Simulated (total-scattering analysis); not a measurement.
# G(r) of a liquid mixture of ethanol and H₂O

666 atoms of a liquid mixture of ethanol and H₂O at 420 K were simulated by classical molecular dynamics, MMFF94 bonds, angles, torsions, charges and radii (Halgren, J. Comput. Chem. 17, 490 (1996)) in harmonic and 12-6 forms; SPC/E water (Berendsen, Grigera and Straatsma, J. Phys. Chem. 91, 6269 (1987)). The density is 0.95 g/cm³, the mean pressure 0.1 GPa at fixed volume. All curves are averages over 8.4 ps.

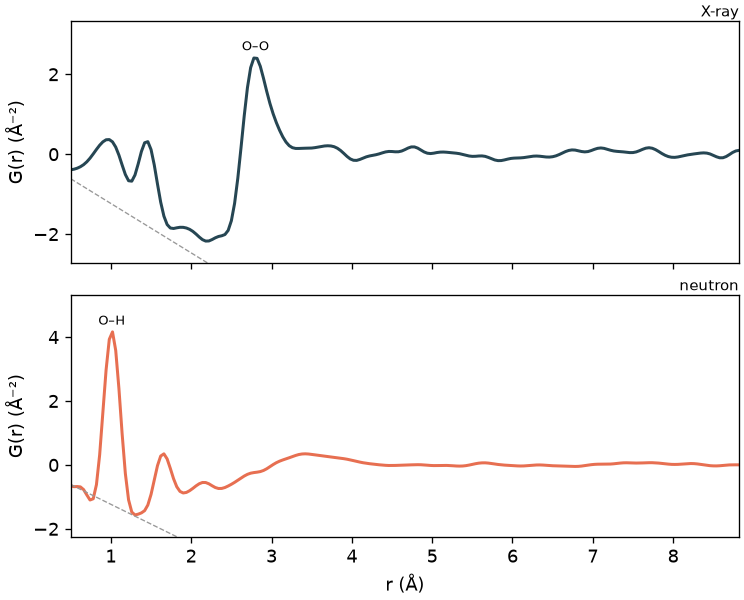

In the X-ray curve the peak at 2.80 Å comes mainly from O–O pairs. In the neutron curve the peak at 1.01 Å comes mainly from O–H pairs. X-rays bring out O–O (48 % of their weight at Q = 0, 6 % for neutrons), neutrons H–H (48 % against 4 %). Hydrogen is taken as deuterium. The dashed line is −4πρ₀r, with 0.0984 atoms per Å³, which an ideal G(r) follows below the shortest distance between atoms. The curves include the broadening of a measurement up to Q = 25 Å⁻¹ with a Lorch window.

Cost of the run (LAMMPS, dynamics of 48300 steps in all, H74C6O31, 666 atoms): 2.2 min of wall time on 1 thread of Arm Neoverse V1, shared host.

[The MMFF94 radii named for the starting cell were scaled by 0.96; in molecules described by MMFF94, hydrogen bound to N, O or S took a small fixed 12-6 site in their place.]
